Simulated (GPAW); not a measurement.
# Quasiparticle gap of SiC (P6_3mc) in GPAW

Aim: the G0W0 gap of SiC (P6_3mc) on PBE, step by step.

Main program and level: GPAW 26.7.0; PBE and many-body steps on it, plane waves.

**Experimental background.**

- Gap 3.26 eV: band gap at cryogenic temperature; bulk crystal (literature value) (quoted in “Silicon carbide diodes for neutron detection”, 2020, arxiv:2009.14696).

- Gap 3.285 eV: band gap at low temperature, quoted from earlier experiments; bulk crystal (quoted in “Excitation properties of the divacancy in 4H-SiC”, 2018, arxiv:1804.01167).

- Gap 3.2 eV: experimental band gap quoted from earlier work; bulk crystal (quoted in “Local vibrational modes of Si vacancy spin qubits in SiC”, 2020, arxiv:2002.00067).

### 1. Starting point

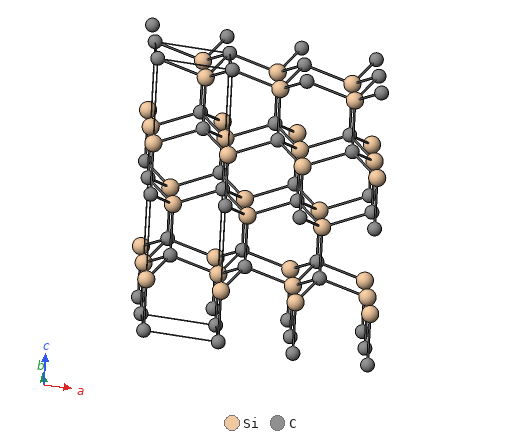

Start, viewed slightly off an axis; silicon light orange, carbon grey. 3×2×1 cells are drawn. Bonds to atoms that aren't drawn are left out. Some periodic images of atoms are drawn too.

The cell and positions are those that the Materials Project relaxed with its own functionals (PBE, PBE+U or r2SCAN), kept fixed.

### 2. Ground state

This step: GPAW 26.7.0; DFT, PBE, plane waves, PAW.

The ground-state density comes first.

run.py

```python
import json
import numpy as np
from gpaw.mpi import world
from ase import Atoms
from gpaw import GPAW, PW, FermiDirac

atoms = Atoms(['Si', 'Si', 'Si', 'Si', 'C', 'C', 'C', 'C'],
    cell=[[3.0756941497, 0.0000000000, 0.0000000000],
      [-1.5378470748, 2.6636292679, 0.0000000000],
      [0.0000000000, 0.0000000000, 10.0706464800]],
    scaled_positions=[[0.6666666667, 0.3333333333, 0.9378419800],
      [0.3333333333, 0.6666666667, 0.4378419800],
      [0.0000000000, 0.0000000000, 0.6878943800],
      [0.0000000000, 0.0000000000, 0.1878943800],
      [0.6666666667, 0.3333333333, 0.7498025900],
      [0.3333333333, 0.6666666667, 0.2498025900],
      [0.0000000000, 0.0000000000, 0.5004600500],
      [0.0000000000, 0.0000000000, 0.0004600500]],
    pbc=(True, True, True))
calc = GPAW(mode=PW(600),
    xc='PBE',
    kpts={'size': (9, 9, 4), 'gamma': True},
    occupations=FermiDirac(0.001),
    nbands=-10,
    convergence={'density': 1e-6, 'bands': -3},
    maxiter=100,
    txt='gs.txt')
atoms.calc = calc
res = {'energy': atoms.get_potential_energy()}
kpts = calc.get_ibz_k_points()
res['kpts'] = kpts
res['eigenvalues'] = [calc.get_eigenvalues(kpt=k) for k in range(len(kpts))]
res['n_electrons'] = calc.get_number_of_electrons()
calc.write('gs.gpw')

if world.rank == 0:
    with open('result.json', 'w') as f:
        json.dump(res, f, default=lambda x: x.tolist())
```

The run is started by

```
mpirun -n 4 gpaw python run.py
```

Log:

```text
__  _  _
 | _ |_)|_||  |
 |__||  | ||/\| - 26.7.0

Input parameters:
  mode=PW(ecut=600.0),
  convergence={'density': 1e-06, 'bands': -3},
  kpts=MonkhorstPack(size=(9, 9, 4), gamma=True),
  maxiter=100,
  nbands=-10,
  occupations=Occupations(name='fermi-dirac', width=0.001, fixmagmom=False),
  xc=XC(name='PBE')
  [... matrices ...]
Diagonalizing LCAO Hamiltonian
Converting LCAO to pw mode

            Si

            C
       Si

         Si
       C

         C

       Si

       C

Atoms  # Å, Bohr magnetons
|   | symbol |         x |        y |        z |    initial magnetic moments |
| 0 |     Si |  1.537847 | 0.887876 | 9.444675 | ( 0.0000,  0.0000,  0.0000) |
| 1 |     Si | -0.000000 | 1.775753 | 4.409352 | ( 0.0000,  0.0000,  0.0000) |
| 2 |     Si |  0.000000 | 0.000000 | 6.927541 | ( 0.0000,  0.0000,  0.0000) |
| 3 |     Si |  0.000000 | 0.000000 | 1.892218 | ( 0.0000,  0.0000,  0.0000) |
| 4 |      C |  1.537847 | 0.887876 | 7.550997 | ( 0.0000,  0.0000,  0.0000) |
| 5 |      C | -0.000000 | 1.775753 | 2.515674 | ( 0.0000,  0.0000,  0.0000) |
| 6 |      C |  0.000000 | 0.000000 | 5.039956 | ( 0.0000,  0.0000,  0.0000) |
| 7 |      C |  0.000000 | 0.000000 | 0.004633 | ( 0.0000,  0.0000,  0.0000) |

Unit cell  # Å
| periodic |         x |        y |         z |   lengths |     angles |
|      yes |  3.075694 | 0.000000 |  0.000000 |  3.075694 |  90.000000 |
|      yes | -1.537847 | 2.663629 |  0.000000 |  3.075694 |  90.000000 |
|      yes |  0.000000 | 0.000000 | 10.070646 | 10.070646 | 120.000000 |

Number of symmetries: 6
Symmetry operations  # r_c * U_cc + t_c -> r_c
|   | kind |            matrix            |
| 0 |  σ   |  1, 1, 0,  0,-1, 0,  0, 0, 1 |
| 1 |  E   |  1, 0, 0,  0, 1, 0,  0, 0, 1 |
| 2 |  C3  |  0, 1, 0, -1,-1, 0,  0, 0, 1 |
| 3 |  σ   |  0,-1, 0, -1, 0, 0,  0, 0, 1 |
| 4 |  σ   | -1, 0, 0,  1, 1, 0,  0, 0, 1 |
| 5 |  C3  | -1,-1, 0,  1, 0, 0,  0, 0, 1 |

BZ-sampling:
  Number of BZ points: 324
  Number of IBZ points: 43

  Monkhorst-Pack size: [9, 9, 4]
  Monkhorst-Pack shift: [0.0, 0.0, 0.125]

K-points  # in reciprocal-cell coordinates
|     |                                coordinates |     weight |
|   0 | (  0.00000000,   0.00000000,   0.00000000) | 0.00308642 |
|   1 | (  0.00000000,   0.00000000,   0.25000000) | 0.00617284 |
|   2 | (  0.00000000,   0.00000000,   0.50000000) | 0.00308642 |
|   3 | (  0.11111111,   0.00000000,  -0.25000000) | 0.01851852 |
|   4 | (  0.11111111,   0.00000000,   0.00000000) | 0.01851852 |
|   5 | (  0.11111111,   0.00000000,   0.25000000) | 0.01851852 |
|   6 | (  0.11111111,   0.00000000,   0.50000000) | 0.01851852 |
|   7 | (  0.22222222,  -0.11111111,   0.00000000) | 0.01851852 |
|   8 | (  0.22222222,  -0.11111111,   0.25000000) | 0.03703704 |
|   9 | (  0.22222222,  -0.11111111,   0.50000000) | 0.01851852 |
| ... |                                            |            |
|  42 | (  0.44444444,   0.44444444,   0.50000000) | 0.01851852 |

Plane wave coefficients: 2790
Cutoff: 600.0 eV

Spin-components: 1 (collinear spins)
Bands:           26
Projectors:      40
Spin-degeneracy: 2
Datatype:        complex128

  Storage: CPU
  Wave functions: 49_460_320 bytes (12_365_080 per core)
  Projectors: 51_362_640 bytes (12_840_660 per core)
  [... matrices ...]
Parallelization:
  kpt:    4
  domain: 1
  band:   1

Density:
  Valence electrons: 32.0
  Components: 1
  Grid points: [18 18 60]
  Charge: 0.0  # |e|

Potential:
  Grid points: [18 18 60]

species:
  Si:
    name:    Silicon
    Z:       14.0
    valence: 4
    core:    10
    charge:  0.0  # [|e|]
    compensation charges:
      type: gauss
      rc: 0.33  # [Å]
      lmax: 2
    cutoffs:
      filter: 1.86  # [Å]
      core: 2.06  # [Å]
    projectors
    | kind |    occ | energy [eV] | rcut [Å] |
    |   3s |  2.000 |     -10.812 |    1.058 |
    |   3p |  2.000 |      -4.081 |    1.058 |
    |    s |        |      16.399 |    1.058 |
    |    p |        |      23.130 |    1.058 |
    |    d |        |       0.000 |    1.058 |

    Using partial waves for Si as LCAO basis

  C:
    name:    Carbon
    Z:       6.0
    valence: 4
    core:    2
    charge:  0.0  # [|e|]
    compensation charges:
      type: gauss
      rc: 0.20  # [Å]
      lmax: 2
    cutoffs:
      filter: 1.14  # [Å]
      core: 1.14  # [Å]
    projectors
    | kind |    occ | energy [eV] | rcut [Å] |
    |   2s |  2.000 |     -13.751 |    0.635 |
    |   2p |  2.000 |      -5.284 |    0.635 |
    |    s |        |      13.461 |    0.635 |
    |    p |        |      21.927 |    0.635 |
    |    d |        |       0.000 |    0.635 |

    Using partial waves for C as LCAO basis

Reference energy: -35655.889463  # eV

eigensolver:
  PPCG
  Converge bands: -3
  niter=2

density mixing:
  MSR1-Mixer
  Pratt-step length: 0.05
  Maximum mixing coefficient: 0.75
  Old densities: 10
  SVD Regularization: 0.005
  Good broyden scale: 1.0
  Trust region scale: 1.0
  Backstep threshold: 4.0
  History deletion threshold: 6.0
  Fourier metric: weight=20.0, sigma=0.015

occupation numbers:
  Fermi-Dirac:
    width: 0.0010  # eV

poisson solver:
  ecut: 4800.0  # eV

xc functional:
  name: PBE with 2 nearest neighbor stencil

Initialization done in: 1.814 s

convergence criteria:
- Maximum integral of absolute [dens]ity change: 1e-06 electrons / valence electron
- Maximum [total energy] change in last 3 cyles: 0.0005 eV / valence electron
- Maximum integral of absolute [eigenst]ate change: 4e-08 eV^2 / valence electron
maximum number of iterations: 100

SCF iterations
|iter     |     time |      energy | eigst |  dens |
|iter:   1|  |  -66.372794 | +0.73 |       |
|iter:   2|  |  -64.876545 | -0.35 | -0.56 |
|iter:   3|  |  -59.843813 | -0.25 | -0.61 |
|iter:   4|  |  -59.869426 | -1.74 | -1.32 |
|iter:   5|  |  -59.882573 | -2.47 | -1.68 |
|iter:   6|  |  -59.882847c| -2.90 | -2.64 |
|iter:   7|  |  -59.882817c| -3.55 | -3.05 |
|iter:   8|  |  -59.882819c| -4.20 | -3.64 |
|iter:   9|  |  -59.882819c| -4.67 | -4.26 |
|iter:  10|  |  -59.882819c| -5.09 | -4.65 |
|iter:  11|  |  -59.882819c| -5.59 | -5.52 |
|iter:  12|  |  -59.882819c| -5.89 | -5.99 |
|iter:  13|  |  -59.882819c| -6.28 | -6.63c|
|iter:  14|  |  -59.882819c| -6.48 | -7.35c|
|iter:  15|  |  -59.882819c| -7.03 | -7.66c|
|iter:  16|  |  -59.882819c| -7.52c| -8.19c|

Converged in 16 steps
SCF loop duration: 24.216 s (1.514 s/step)
Energy contributions relative to reference atoms: (reference = -35655.889463)
  [... matrices ...]
Energy contributions:
  Kinetic:          66.156269
  Coulomb:         -55.554642
  Zero:             -0.073551
  External:          0.000000
  Xc:              -70.410894
  Entropy:          -0.000000
  Spinorbit:         0.000000
  ----------------------------
  Free energy:     -59.882819
  Extrapolated:    -59.882819

dipole moment: (-12.723824, -22.038310, -11.668170)  # |e|*Ang

Fermi level: 9.826
Eigenvalues  # (at kpt = [0.000, 0.000, 0.000])
| band index |      eig [eV] | occ [0-2] |
|          0 |        -7.163 |     2.000 |
|        ... |               |           |
|          8 |         7.164 |     2.000 |
|          9 |         7.626 |     2.000 |
|         10 |         7.626 |     2.000 |
|         11 |         7.769 |     2.000 |
|         12 |         7.769 |     2.000 |
|         13 |         8.301 |     2.000 |
|         14 |         8.354 |     2.000 |
|         15 |         8.354 |     2.000 |
|         16 |        13.470 |     0.000 |
[...]
|         20 |        15.337 |     0.000 |
|         21 |        15.337 |     0.000 |
|         22 |        15.357 |     0.000 |
|         23 |        15.357 |     0.000 |
|        ... |               |           |
|         25 |        17.319 |     0.000 |

Gap: 2.333 eV
Transition (v -> c):
  (s=0, k=0, n=15, [0.00, 0.00, 0.00]) -> (s=0, k=33, n=16, [0.44, 0.00, 0.00])
Direct/indirect transitions are different
Direct gap: 3.425 eV
Transition at: (s=0, k=33, n=15, [0.44, 0.00, 0.00])
# Writing to gs.gpw (mode='')
  [... matrices ...]
```

Run time: 28 s. Hardware: 4 MPI ranks of Arm Neoverse V1, shared host; peak memory 0.79 GiB; 1.9 min of CPU time.

This step gave:

| Property | Result |
| --- | --- |
| total energy | -59.8828 eV |
| gap | 2.333 eV |
| k of the valence top | 0, 0, 0 |
| k of the conduction bottom | 0.4444, 0, 0 |
| least direct gap | 3.425 eV |

The gap is indirect, with the least direct gap 1.09 eV higher.

### 3. Bands along the symmetry lines

Levels along a band path, at the cheap level, show where the edges lie and whether the meshes to come will hold them.

run.py

```python
import json
import numpy as np
from gpaw.mpi import world
from gpaw import GPAW

path = [[0.000000, 0.000000, 0.000000],
    [0.062500, 0.000000, 0.000000],
    [0.125000, 0.000000, 0.000000],
    [0.187500, 0.000000, 0.000000],
    [0.250000, 0.000000, 0.000000],
    [0.312500, 0.000000, 0.000000],
    [0.375000, 0.000000, 0.000000],
    [0.437500, 0.000000, 0.000000],
    [0.500000, 0.000000, 0.000000],
    [0.479167, 0.041667, 0.000000],
    [0.458333, 0.083333, 0.000000],
    [0.437500, 0.125000, 0.000000],
    [0.416667, 0.166667, 0.000000],
    [0.395833, 0.208333, 0.000000],
    [0.375000, 0.250000, 0.000000],
    [0.354167, 0.291667, 0.000000],
    [0.333333, 0.333333, 0.000000],
    [0.291667, 0.291667, 0.000000],
    [0.250000, 0.250000, 0.000000],
    [0.208333, 0.208333, 0.000000],
    [0.166667, 0.166667, 0.000000],
    [0.125000, 0.125000, 0.000000],
    [0.083333, 0.083333, 0.000000],
    [0.041667, 0.041667, 0.000000],
    [0.000000, 0.000000, 0.000000],
    [0.000000, 0.000000, 0.062500],
    [0.000000, 0.000000, 0.125000],
    [0.000000, 0.000000, 0.187500],
    [0.000000, 0.000000, 0.250000],
    [0.000000, 0.000000, 0.312500],
    [0.000000, 0.000000, 0.375000],
    [0.000000, 0.000000, 0.437500],
    [0.000000, 0.000000, 0.500000],
    [0.062500, 0.000000, 0.500000],
    [0.125000, 0.000000, 0.500000],
    [0.187500, 0.000000, 0.500000],
    [0.250000, 0.000000, 0.500000],
    [0.312500, 0.000000, 0.500000],
    [0.375000, 0.000000, 0.500000],
    [0.437500, 0.000000, 0.500000],
    [0.500000, 0.000000, 0.500000],
    [0.479167, 0.041667, 0.500000],
    [0.458333, 0.083333, 0.500000],
    [0.437500, 0.125000, 0.500000],
    [0.416667, 0.166667, 0.500000],
    [0.395833, 0.208333, 0.500000],
    [0.375000, 0.250000, 0.500000],
    [0.354167, 0.291667, 0.500000],
    [0.333333, 0.333333, 0.500000],
    [0.291667, 0.291667, 0.500000],
    [0.250000, 0.250000, 0.500000],
    [0.208333, 0.208333, 0.500000],
    [0.166667, 0.166667, 0.500000],
    [0.125000, 0.125000, 0.500000],
    [0.083333, 0.083333, 0.500000],
    [0.041667, 0.041667, 0.500000],
    [0.000000, 0.000000, 0.500000],
    [0.500000, 0.000000, 0.500000],
    [0.500000, 0.000000, 0.437500],
    [0.500000, 0.000000, 0.375000],
    [0.500000, 0.000000, 0.312500],
    [0.500000, 0.000000, 0.250000],
    [0.500000, 0.000000, 0.187500],
    [0.500000, 0.000000, 0.125000],
    [0.500000, 0.000000, 0.062500],
    [0.500000, 0.000000, 0.000000],
    [0.333333, 0.333333, 0.500000],
    [0.333333, 0.333333, 0.437500],
    [0.333333, 0.333333, 0.375000],
    [0.333333, 0.333333, 0.312500],
    [0.333333, 0.333333, 0.250000],
    [0.333333, 0.333333, 0.187500],
    [0.333333, 0.333333, 0.125000],
    [0.333333, 0.333333, 0.062500],
    [0.333333, 0.333333, 0.000000]]
calc = GPAW('gs.gpw').fixed_density(kpts=path,
    symmetry='off',
    nbands=26,
    convergence={'bands': 22},
    txt='bands.txt')
res = {}
kpts = calc.get_ibz_k_points()
res['kpts'] = kpts
res['eigenvalues'] = [calc.get_eigenvalues(kpt=k) for k in range(len(kpts))]
res['n_electrons'] = calc.get_number_of_electrons()

if world.rank == 0:
    with open('result.json', 'w') as f:
        json.dump(res, f, default=lambda x: x.tolist())
```

The run is started by

```
mpirun -n 4 gpaw python run.py
```

Log:

```text
Diagonalizing LCAO Hamiltonian
Converting LCAO to pw mode
convergence criteria:
- Maximum integral of absolute [eigenst]ate change: 4e-08 eV^2 / valence electron
maximum number of iterations: 100

SCF iterations
|iter     |     time |      energy | eigst |  dens |
|iter:   1|  |             | +0.80 |       |
|iter:   2|  |             | -0.51 |       |
|iter:   3|  |             | -1.43 |       |
[...]
|iter:  20|  |             | -7.22 |       |
|iter:  21|  |             | -7.39 |       |
|iter:  22|  |             | -7.64c|       |
SCF steps: 22
  __  _  _
 | _ |_)|_||  |
 |__||  | ||/\| - 26.7.0

Input parameters:
  mode=PW(ecut=600.0),
  convergence={'bands': 22},
  gpts=array([18, 18, 60]),
  kpts=KPoints(kpts=array([[0.      , 0.      , 0.      ],
         [0.0625  , 0.      , 0.      ],
         [0.125   , 0.      , 0.      ],
         [0.1875  , 0.      , 0.      ],
[...]
[0.479167, 0.041667, 0.      ],
         [0.458333, 0.083333, 0.      ],
[...]
[0.416667, 0.166667, 0.      ],
[...]
[0.5     , 0.      , 0.0625  ],
         [0.5     , 0.      , 0.      ],
[...]
[0.333333, 0.333333, 0.125   ],
         [0.333333, 0.333333, 0.0625  ],
         [0.333333, 0.333333, 0.      ]])),
  maxiter=100,
  nbands=26,
  occupations=Occupations(name='fermi-dirac', width=0.001, fixmagmom=False),
  parallel={},
  symmetry=Symmetry(point_group=False, time_reversal=False),
  xc=XC(name='PBE')
  [... matrices ...]
timing:  # [seconds]
  Total: 0.030  # ━━━━━━━━━━━━━━━━━━━━━━━━━━━━━━━━━━━━━━━━━━━━━━━━━━━━━━━━━━━
```

Wall time 52 s (4 MPI ranks); peak memory 0.91 GiB; 3.4 min of CPU time.

Numbers from this step:

```yaml
gap: 2.219 eV
k_of_the_valence_top: 0, 0, 0
k_of_the_conduction_bottom: 0.5, 0, 0
least_direct_gap: 3.344 eV
```

The gap is 2.219 eV, −0.114 eV from the run before at this level.

Electronic bands along the path, in eV, zero at the top of the highest filled band:

```tsv
point	band 13	band 14	band 15	band 16	band 17	band 18	band 19	band 20
Γ	-0.58	-0.05	0.00	0.00	5.12	5.70	6.34	6.35
M	-2.37	-2.23	-1.58	-1.12	2.22	2.35	4.23	4.75
K	-4.00	-2.88	-2.88	-1.67	3.97	3.97	5.19	5.59
Γ	-0.58	-0.05	0.00	0.00	5.12	5.70	6.34	6.35
A	-0.21	-0.21	-0.21	-0.21	5.33	5.33	6.80	6.80
L	-2.51	-2.51	-1.56	-1.56	2.64	2.64	4.21	4.21
H	-2.76	-2.76	-2.46	-2.46	3.23	3.23	6.69	6.69
A	-0.21	-0.21	-0.21	-0.21	5.33	5.33	6.80	6.80
jump to L	-2.51	-2.51	-1.56	-1.56	2.64	2.64	4.21	4.21
M	-2.37	-2.23	-1.58	-1.12	2.22	2.35	4.23	4.75
jump to H	-2.76	-2.76	-2.46	-2.46	3.23	3.23	6.69	6.69
K	-4.00	-2.88	-2.88	-1.67	3.97	3.97	5.19	5.59
```

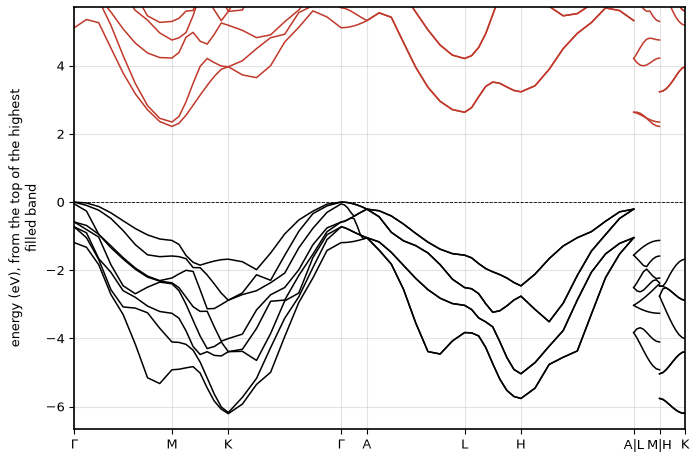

Electronic bands along the path; lines of filled and empty bands in two colours.

### 4. Empty states on the mesh, 3×3×2 mesh, 287 bands

The sums over transitions need many empty states on a uniform mesh; this step solves for them.

run.py

```python
import json
import numpy as np
from gpaw.mpi import world
from gpaw import GPAW

calc = GPAW('gs.gpw').fixed_density(kpts={'size': (3, 3, 2), 'gamma': True},
    parallel={'domain': 1, 'band': 1},
    txt='nscf.txt')
calc.diagonalize_full_hamiltonian(nbands=287)
calc.write('full.gpw', mode='all')
res = {}
kpts = calc.get_ibz_k_points()
res['kpts'] = kpts
res['eigenvalues'] = [calc.get_eigenvalues(kpt=k) for k in range(len(kpts))]
res['n_electrons'] = calc.get_number_of_electrons()

if world.rank == 0:
    with open('result.json', 'w') as f:
        json.dump(res, f, default=lambda x: x.tolist())
```

The run is started by

```
mpirun -n 4 gpaw python run.py
```

Log:

```text
Diagonalizing LCAO Hamiltonian
Converting LCAO to pw mode
convergence criteria:
- Maximum integral of absolute [eigenst]ate change: 4e-08 eV^2 / valence electron
maximum number of iterations: 100

SCF iterations
|iter     |     time |      energy | eigst |  dens |
|iter:   1|  |             | +0.88 |       |
|iter:   2|  |             | -0.38 |       |
|iter:   3|  |             | -1.18 |       |
[...]
|iter:  21|  |             | -7.02 |       |
|iter:  22|  |             | -7.22 |       |
|iter:  23|  |             | -7.41c|       |
SCF steps: 23
  __  _  _
 | _ |_)|_||  |
 |__||  | ||/\| - 26.7.0

Input parameters:
  mode=PW(ecut=600.0),
  convergence={'density': 1e-06, 'bands': -3},
  gpts=array([18, 18, 60]),
  kpts=MonkhorstPack(size=(3, 3, 2), gamma=True),
  maxiter=100,
  nbands=26,
  occupations=Occupations(name='fermi-dirac', width=0.001, fixmagmom=False),
  parallel={'domain': 1, 'band': 1},
  xc=XC(name='PBE')
Matrix size: 2765x2765
# Writing to full.gpw (mode='all')
  [... matrices ...]

timing:  # [seconds]
  Total: 41.059  # ━━━━━━━━━━━━━━━━━━━━━━━━━━━━━━━━━━━━━━━━━━━━━━━━━━━━━━━━━━
```

Run time: 50 s. Hardware: 4 MPI ranks; peak memory 2.6 GiB.

This step gave:

| Quantity | Value |
| --- | --- |
| gap | 3.003 eV |
| k of the valence top | 0, 0, 0 |
| k of the conduction bottom | 0.3333, 0, 0 |
| least direct gap | 3.848 eV |
| k points computed | 6 |
| lowest point of the top converged band, above the valence top | 115.3744 eV |

On this mesh the gap is 3.003 eV. The earlier step found 2.333 eV, so this mesh misses an edge.

(Part 1 of 2 ends here.)

[Paths, hosts, dates, memory and timing lines, banners, echoed tables and standing remarks are left out of the program output.]

[Logs are printed without paths, hosts, clocks, repeated set-up lines and the standing remarks that a program may print on its own settings, such as how far it seeks lower states.]

[Runs of the session that timed out or met a known fault of the program may be left out.]

[Hosts, paths, dates, database ids (printed as entryN), source tags and the programs' standing remarks are cut or masked in the printed files.]
